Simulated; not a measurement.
# GeH₄O (singlet): trial inputs and their diagnosis at distance Ge1–O2 = 1.783 Å

2 inputs are run for GeH₄O (singlet) as typed; the log has to tell whether the result can be used and what must change.

Method: the settings change from run to run; program: unnamed code, Gaussian basis.

### Step 1. The geometry

The geometry derives from a PBE0/def2-TZVP stationary point (not a proven minimum). One bond is set to the value named and the two fragments are kept rigid. No spin-orbit coupling is included. The filled d shell of Ge counts as core when cores are frozen.

6 atoms, charge 0, spin multiplicity 1.

Atoms are counted from 1 here; the program's logs count them from 0.

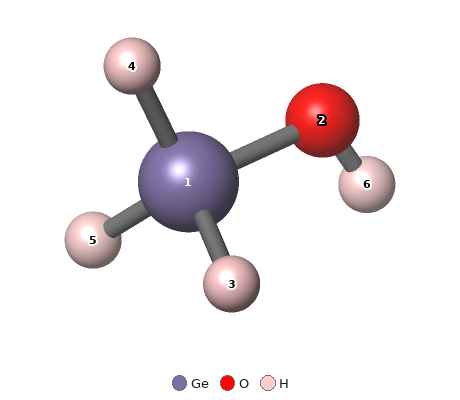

The structure; germanium purple, oxygen red, hydrogen pink; atoms are numbered from 1 in the order of the file.

### Step 2. Input 1

File in.yaml:

```yaml
crystal:
  periodic: [false, false, false]
  atoms:
    - {symbol: Ge, position_ang: [0.000000, -0.011677, 0.315636]}
    - {symbol: O, position_ang: [0.000000, 0.105329, -1.463675]}
    - {symbol: H, position_ang: [1.259685, -0.760144, 0.793059]}
    - {symbol: H, position_ang: [0.000000, 1.443682, 0.790510]}
    - {symbol: H, position_ang: [-1.259685, -0.760144, 0.793059]}
    - {symbol: H, position_ang: [0.000000, -0.753786, -1.890382]}
basis:
  gaussian: {orbitals: STO-3G}
correlation: {active_space: {window: {electrons: 2, orbitals: 2}, states: [{multiplicity: 1, irrep: T2g, weights: [1]}]}}
```

Run with:

```bash
> dft run in.yaml --threads 1 --pin off --events-out ev --progress --plain --max-ram 2393MiB
```

Standard output:

```text
Functional definition: HF
  name "HF"
  cite "Fock, Z. Phys. 61, 126 (1930) doi:10.1007/BF01340294"
  parent pbe
  exchange = exact_x
  correlation = 0
the irreps are read with x along [-0.000, 1.000, 0.000], y along [0.000, 0.000, -1.000] and z along [-1.000, -0.000, -0.000] of the geometry given
393 factors; integrals over basis functions are off by at most 6.0e-8 eV
mean field evaluation 1: about -57902.1374 eV, gradient 2.0e1 eV
mean field evaluation 2: about -57902.1666 eV, gradient 2.0e1 eV
mean field evaluation 4: about -57903.6293 eV, gradient 1.1e0 eV
mean field evaluation 8: about -57903.6359 eV, gradient 3.8e-6 eV
mean field -57903.63590721 eV, -2127.9193710960 hartree, gradient 4.6e-7 eV, S^2 0.000000; 0 other end points of the search recorded, 0 dependent functions left out
reference -57903.63590721 eV, -2127.9193710960 hartree; 22, 22 occupied and 5, 5 virtual orbitals, 393 factors
Error: the irrep T2g is not accepted for these orbitals, which take A', A'', or 1 to 2
```

Wall time 0.15 s (1 thread of Arm Neoverse V1, shared host).

What is wrong: The run stopped with an error. The symmetry label isn't in the molecule's group. Fix: name an irrep that the log lists.

### Step 3. Input 2

File in.yaml:

```yaml
crystal:
  periodic: [false, false, false]
  atoms:
    - {symbol: Ge, position_ang: [0.000000, -0.011677, 0.315636]}
    - {symbol: O, position_ang: [0.000000, 0.105329, -1.463675]}
    - {symbol: H, position_ang: [1.259685, -0.760144, 0.793059]}
    - {symbol: H, position_ang: [0.000000, 1.443682, 0.790510]}
    - {symbol: H, position_ang: [-1.259685, -0.760144, 0.793059]}
    - {symbol: H, position_ang: [0.000000, -0.753786, -1.890382]}
basis:
  gaussian: {orbitals: cc-pVDZ, point_charges: [{charge: -0.50, position_ang: [5.968, 0.359, -0.342]}]}
correlation: {active_space: {window: {electrons: 2, orbitals: 2}, states: [{multiplicity: 1, weights: [1, 1]}], root: 2}}
```

The command is unchanged.

Standard output:

```text
Error: the active space averages no state 2, counted from zero
```

Wall time 0.03 s (1 thread of Arm Neoverse V1, shared host).

**Diagnosis.** The run was refused. The root asked for lies beyond the states averaged. To mend it, average more states or name a lower root.

### Step 4. How the runs ended

```
input                level                ended                                               cause    time
    1   CASSCF(2,2)/STO-3G  stopped by an error    the symmetry label isn't in the molecule's group  0.15 s
    2  CASSCF(2,2)/cc-pVDZ              refused  the root asked for lies beyond the states averaged  0.03 s
```

1 stopped by an error, 1 refused.
